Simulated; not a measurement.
**Single-point calculation, with input and output: ThSb**

ThSb (2 atoms in the cell), computed with DFT, PBEsol, dispersion d3bjatm, paw_fr, spin-orbit coupling.

The structure derives from an entry of the Crystallography Open Database. Figures and captions count atoms from 1; the log counts them from 0 in places.

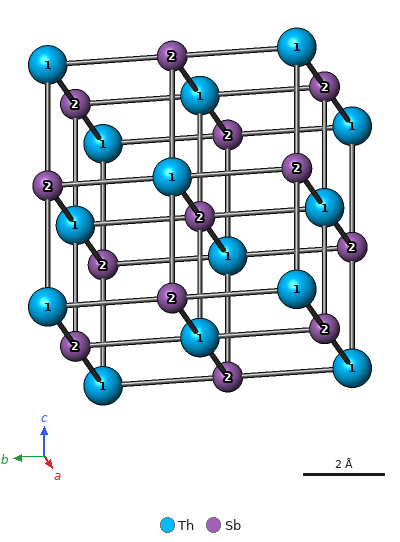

**Figure 1.** The structure as given in the input (ball-and-stick view of the cell 4 times as large as that of the calculation, set on its symmetry axes, seen at an oblique angle; atoms are numbered from 1 in the order of the input). Near neighbours in the crystal (not all of them lie inside the picture): Th has 6 Sb at 3.16 Å; Sb has 6 Th at 3.16 Å.

**The input**
```yaml
crystal:
  lattice:
    - [0.0, 3.159, 3.159]
    - [3.159, 0.0, 3.159]
    - [3.159, 3.159, 0.0]
  atoms:
    - { symbol: Th, position: [0.0, 0.0, 0.0] }
    - { symbol: Sb, position: [0.5, 0.5, 0.5] }
kpoints:
  mp_grid: { grid: [10, 10, 10] }
scf:
  occupations: { method: fermi_dirac, width: 0.1 }
hamiltonian:
  xc: pbesol
  pseudopotentials: { kind: paw_fr }
  dispersion: d3bjatm
magnetization:
  noncollinear: true
  spin_orbit: true
output:
  forces: true
  stress: true
  eigenvalues: true
  eigenstates:
    nscf_kmesh: { grid: [12, 12, 12] }
    de_dk: true
    e_range: [-14, 14]
checkpoint:
  write: ck
  write_wavefunctions: false
```

Machine: 1 thread of Intel Xeon @ 2.90GHz (Ice Lake), 64 GiB of memory available, shared host.

Launch command:
```bash
dft run input.yaml --threads 1 --pin off --max-ram 3072MiB --backend cpu --events-out ev --progress --plain --runs-dir out
```

**Output**
```
Engine: dft, x86_64-unknown-linux-gnu
Pseudopotentials: kind: paw_fr
Pseudopotential: Th, paw_fr, valence charge 12, recommended cutoff 420 eV (normal), Th.paw#standard-fr
Pseudopotential: Sb, paw_fr, valence charge 15, recommended cutoff 420 eV (normal), Sb.paw#standard-fr
Functional definition: PBEsol
  exchange = pbesol_x
  correlation = pbesol_c
non-collinear run that drives no moment, with spin-orbit: no starting moment large enough to seed its density (crystal.atoms[].spin), no starting occupations that ask for one, no magnetisation constraint and no magnetic field, so the semilocal B_xc is pinned to zero
Crystal: 2 atoms, lattice volume = 63.049 Å³
Basis set: ecut = 420 eV, 1243 PW (Γ), exchange–correlation on 60×60×60 points (8 copies of the dense FFT grid, shifted against one another)
Bands: 36, of which v1, the nominal top of the filled ones, is band 27 counted from 1 (26 counted from 0)
Symmetry: 48 space group operations + 48 with time reversal
Magnetic group: BNS 225.117 (UNI 1619), of the structure as read, at distance tolerance 4.0e-5 Å
k-points: 47 of 1000
Projection manifold: j_resolved (fully-relativistic pseudo-atomic orbitals)
Non-local potential: Th, projectors of the file, l = 0: 3, l = 1: 4, l = 2: 4, l = 3: 6
Non-local potential: Sb, projectors of the file, l = 0: 2, l = 1: 4, l = 2: 4, l = 3: 4
PAW form: soft (Blöchl's): semilocal exchange-correlation on the pseudo side does not see the compensation charge
PAW frozen core: Th, regenerated for the run's functional, and the local potential with it (the file was generated under x = pbe(κ = 0.804, μ = 0.2195149727645171), c = pbe(β = 0.06672455060314922))
PAW frozen core: Sb, regenerated for the run's functional, and the local potential with it (the file was generated under x = pbe(κ = 0.804, μ = 0.2195149727645171), c = pbe(β = 0.06672455060314922))
PAW one-centre angular grid: Th, 590 points (default); XC on 64 Gauss nodes
PAW one-centre angular grid: Sb, 590 points (default); XC on 64 Gauss nodes
Initial density: superposition of atomic densities (chi_scale 0.1, normalization cell, long waves kept (reshape's long-wave potential 0.00 eV rms))
Initial wavefunctions: pseudopotential atomic-orbital guess
Functional: x = pbesol(κ = 0.804, μ = 0.12345679012345678), c = pbesol(β = 0.046)
SCF iter   1: F=—  HF=-19541.223261 eV  |F-HF|=—  |Δ(HF+E_count)|=         —  Δρ=2.70e-2  dr2=4.98e-1  dr2_m=0.00e0 (ungated)  ethr=3.10e-3  |M|=0.00e0 ∫|m|=0.00e0 μB  |m|>n=0.0e0 m-floor=0.0e0 τ_xc=0.0e0  β_m=0.30  ⟨swp⟩=5.1  Hψ=4533  notcnv=0
preconditioner: auto → Kerker (q_TF=auto, 2.369 Å⁻¹)  [metal: Δε(μ)=0.043 eV  Ē_g=8.966 eV  σ=0.100 eV  W_gap=0.11  n_scr=14 (ndim 8)  ℏωp=16.9 eV  f_vac=0.000  D(μ)=1.53/eV (n_scr^D=14)]
spin=Noncollinear: Kerker preconditioning applied to the charge; magnetization (m_x, m_y, m_z) channels mix plain (no charge-response kernel on spin).
SCF iter   2: F=—  HF=-19541.112113 eV  |F-HF|=—  |Δ(HF+E_count)|=   1.11e-1  Δρ=1.91e-2  dr2=2.37e-1  dr2_m=0.00e0 (ungated)  ethr=1.85e-3  |M|=0.00e0 ∫|m|=0.00e0 μB  |m|>n=0.0e0 m-floor=0.0e0 τ_xc=0.0e0  β_m=0.59  ⟨swp⟩=2.0  Hψ=1116  notcnv=0
SCF iter   3: F=—  HF=-19541.045900 eV  |F-HF|=—  |Δ(HF+E_count)|=   6.62e-2  Δρ=4.37e-3  dr2=8.69e-3  dr2_m=0.00e0 (ungated)  ethr=8.79e-4  |M|=0.00e0 ∫|m|=0.00e0 μB  |m|>n=0.0e0 m-floor=0.0e0 τ_xc=0.0e0  β_m=0.76  ⟨swp⟩=2.4  Hψ=1667  notcnv=0
SCF iter   4: F=—  HF=-19541.044851 eV  |F-HF|=—  |Δ(HF+E_count)|=   1.05e-3  Δρ=9.33e-4  dr2=4.48e-4  dr2_m=0.00e0 (ungated)  ethr=3.22e-5  |M|=0.00e0 ∫|m|=0.00e0 μB  |m|>n=0.0e0 m-floor=0.0e0 τ_xc=0.0e0  β_m=0.85  ⟨swp⟩=2.0  Hψ=1266  notcnv=0
SCF iter   5: F=—  HF=-19541.044912 eV  |F-HF|=—  |Δ(HF+E_count)|=   6.17e-5  Δρ=2.52e-4  dr2=5.23e-5  dr2_m=0.00e0 (ungated)  ethr=1.66e-6  |M|=0.00e0 ∫|m|=0.00e0 μB  |m|>n=0.0e0 m-floor=0.0e0 τ_xc=0.0e0  β_m=0.93  ⟨swp⟩=2.1  Hψ=1491  notcnv=0
SCF iter   6: F=—  HF=-19541.044907 eV  |F-HF|=—  |Δ(HF+E_count)|=   5.14e-6  Δρ=6.26e-5  dr2=3.99e-6  dr2_m=0.00e0 (ungated)  ethr=1.94e-7  |M|=0.00e0 ∫|m|=0.00e0 μB  |m|>n=0.0e0 m-floor=0.0e0 τ_xc=0.0e0  β_m=0.96  ⟨swp⟩=2.0  Hψ=988  notcnv=0
SCF iter   7: F=—  HF=-19541.044909 eV  |F-HF|=—  |Δ(HF+E_count)|=   1.83e-6  Δρ=1.58e-5  dr2=1.86e-7  dr2_m=0.00e0 (ungated)  ethr=1.48e-8  |M|=0.00e0 ∫|m|=0.00e0 μB  |m|>n=0.0e0 m-floor=0.0e0 τ_xc=0.0e0  β_m=0.98  ⟨swp⟩=2.0  Hψ=1047  notcnv=0
SCF iter   8: F=—  HF=-19541.044909 eV  |F-HF|=—  |Δ(HF+E_count)|=   3.14e-7  Δρ=3.62e-6  dr2=1.71e-8  dr2_m=0.00e0 (ungated)  ethr=6.89e-10  |M|=0.00e0 ∫|m|=0.00e0 μB  |m|>n=0.0e0 m-floor=0.0e0 τ_xc=0.0e0  β_m=0.99  ⟨swp⟩=2.0  Hψ=1512  notcnv=0
SCF iter   9: F=—  HF=-19541.044909 eV  |F-HF|=—  |Δ(HF+E_count)|=   2.98e-9  Δρ=8.25e-7  dr2=7.21e-10  dr2_m=0.00e0 (ungated)  ethr=6.32e-11  |M|=0.00e0 ∫|m|=0.00e0 μB  |m|>n=0.0e0 m-floor=0.0e0 τ_xc=0.0e0  β_m=0.98  ⟨swp⟩=2.0  Hψ=1213  notcnv=0
SCF iter  10: F=-19541.044909 eV  HF=-19541.044909 eV  |F-HF|=7.28e-12  |Δ(HF+E_count)|=  1.31e-10  Δρ=1.20e-7  dr2=6.09e-12  dr2_m=0.00e0 (ungated)  ethr=1.00e-12  |M|=0.00e0 ∫|m|=0.00e0 μB  |m|>n=0.0e0 m-floor=0.0e0 τ_xc=0.0e0  ⟨swp⟩=6.2  Hψ=5181  notcnv=0
SCF 1 converged in 10 iterations: F = -19541.044909 eV  dr2 = 6.09e-12
  greatest PAW one-centre occupation: 0.996 electrons in one spin orbital (limit 2), on the Sb atom at site 1 (counted from 0), in its partial waves of l = 2
```

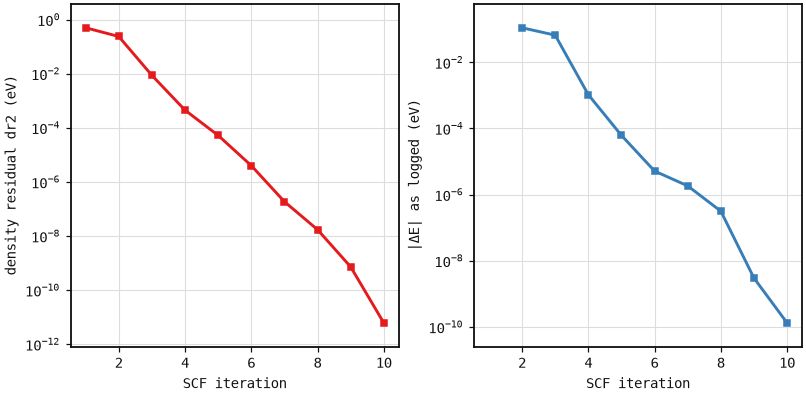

**Figure 2.** Convergence of the self-consistent field: density residual dr2 and size of the energy change against the SCF iteration. The residual falls at every step.

```
NSCF: frozen V_eff on 72 k-points
SCF converged after 10 iterations
Magnetization: |M| = 0.0000 μB,  M = (+0.0000, +0.0000, +0.0000) μB
Absolute magnetization: 0.0000 μB (∫|m|)
  site 0: m = (+0.0000, +0.0000, +0.0000) μB, |m| = 0.0000 μB  (R = 1.30 Å)
  site 1: m = (+0.0000, +0.0000, +0.0000) μB, |m| = 0.0000 μB  (R = 1.30 Å)
Free energy (F): -19541.044909 eV
Harris-Foulkes:  -19541.044909 eV  (|F-HF|=7.28e-12)
Internal energy: -19540.995508 eV  (E = F + TS)
E sigma→0 (E₀):  -19541.020208 eV
Entropy (-TS):   -0.049400 eV (-24.700 meV/atom)
Fermi energy:    12.856046 eV
--- Per-component energies (eV) ---
  E_band       = -166.201367
  E_kinetic    = 435.789046
  E_local      = -2003.793242  (includes V_loc(G=0)·N_el)
  E_nonlocal   = 523.300897
  E_hartree    = 849.814841
  E_xc         = -525.207287
  E_vxc        = -275.388297  (∫ρ·V_xc dr)
  E_paw        = -16445.359241  (= ΣΔE_a)
  E_vpaw       = -545.739483  (= ΣTr[D̂ρ^β])
  E_aug_tail   = -0.000002  (compensation charges beyond the density's cutoff)
  E_ewald      = -2375.004711
  E_disp       = -1.007383  (pairwise vdW)
  E_core_change = 0.471573  (= ΣΔE_core)
  E_smearing   = -0.049400  (= −TS)
  E_closure    = 0.000000  (closes the sum)
  Σ components = -19541.044909   (vs F -19541.044909, Δ=0.00e0)
--- Forces (eV/Å), atoms counted from 1 ---
  atom   1  Th     0.00000000    -0.00000000     0.00000000
  atom   2  Sb     0.00000000    -0.00000000    -0.00000000
  max |Σ_I F_I| component: 7.31e-29 eV/Å
--- Stress (GPa, compression-positive) ---
       -3.505983       0.000000       0.000000
       -0.000000      -3.505983       0.000000
        0.000000       0.000000      -3.505983
  P = ⅓ Tr σ = -3.5060 GPa (-35.060 kbar)
--- Band table (eV; the first three rows and the last of 47) ---
  k-point 0: bands = ["-27.1115", "-27.1115", "-16.3779", "-16.3779", "-16.3779", "-16.3779", "-15.1477", "-15.1477", "-15.1477", "-15.1477", "-15.1191", "-15.1191", "-10.8245", "-10.8245", "-3.1519", "-3.1519", "-3.1519", "-3.1519", "2.3975", "2.3975", "11.2542", "11.2542", "11.8969", "11.8969", "11.8969", "11.8969", "12.7263", "12.7263", "12.7263", "12.7263", "13.0157", "13.0157", "13.8338", "13.8338", "13.8338", "13.8338"]
  k-point 1: bands = ["-27.1102", "-27.1102", "-16.3780", "-16.3780", "-16.3779", "-16.3779", "-15.1486", "-15.1486", "-15.1476", "-15.1476", "-15.1189", "-15.1189", "-10.8289", "-10.8289", "-3.2085", "-3.2085", "-3.1527", "-3.1527", "2.5570", "2.5570", "10.8800", "10.8800", "11.4040", "11.4040", "11.5244", "11.5244", "12.7845", "12.7845", "12.8983", "12.8983", "13.0818", "13.0818", "13.9864", "13.9864", "14.0574", "14.0574"]
  k-point 2: bands = ["-27.1067", "-27.1067", "-16.3784", "-16.3784", "-16.3780", "-16.3780", "-15.1511", "-15.1511", "-15.1476", "-15.1476", "-15.1184", "-15.1184", "-10.8405", "-10.8405", "-3.3469", "-3.3469", "-3.1546", "-3.1546", "2.9875", "2.9875", "9.9834", "9.9834", "10.6994", "10.6994", "10.9020", "10.9020", "12.8382", "12.8382", "13.2308", "13.2308", "13.3260", "13.3260", "14.2897", "14.2897", "14.3791", "14.3791"]
  k-point 46: bands = ["-27.0942", "-27.0942", "-16.3778", "-16.3778", "-16.3737", "-16.3737", "-15.1497", "-15.1497", "-15.1425", "-15.1425", "-15.1162", "-15.1162", "-10.9022", "-10.9022", "-3.5268", "-3.5268", "-3.4271", "-3.4271", "3.5703", "3.5703", "9.6598", "9.6598", "10.2006", "10.2006", "10.6193", "10.6193", "12.9791", "12.9791", "13.7388", "13.7388", "14.1944", "14.1944", "14.6469", "14.6469", "14.7062", "14.7062"]
--- Fermi surface from the table of eigenstates, both spin states counted (twice the sheets' area in a run without spin) ---
  How far the three rows differ hints at the mesh's error and does not bound it.
  reading                E - E_F (eV)   area (Å⁻²)  resistivity times mean free path along x, y, z (Ω·m²), under one mean free path over the surface
  by tetrahedra                0.0069       22.655  1.3495e-15  1.3495e-15  1.3495e-15
  by the states' slopes        0.0021       20.730  1.4748e-15  1.4748e-15  1.4748e-15
  on every second point        0.0020       23.190  1.3183e-15  1.3183e-15  1.3183e-15
```

**Results in brief**

```csv
quantity,value
outcome,converged
space group (tolerance 0.01 Å),Fm-3m (225)
electrons treated,27
free energy,−19541.0449 eV
Fermi energy,12.856 eV
net moment of the cell,0.00 μB
integrated absolute moment,0.00 μB
pressure,−3.51 GPa
largest force (length of the vector),under 0.001 eV/Å
wall time,46 s
peak memory,0.65 GiB
```

Settings chosen away from the usual ones: hamiltonian.dispersion = "d3bjatm".
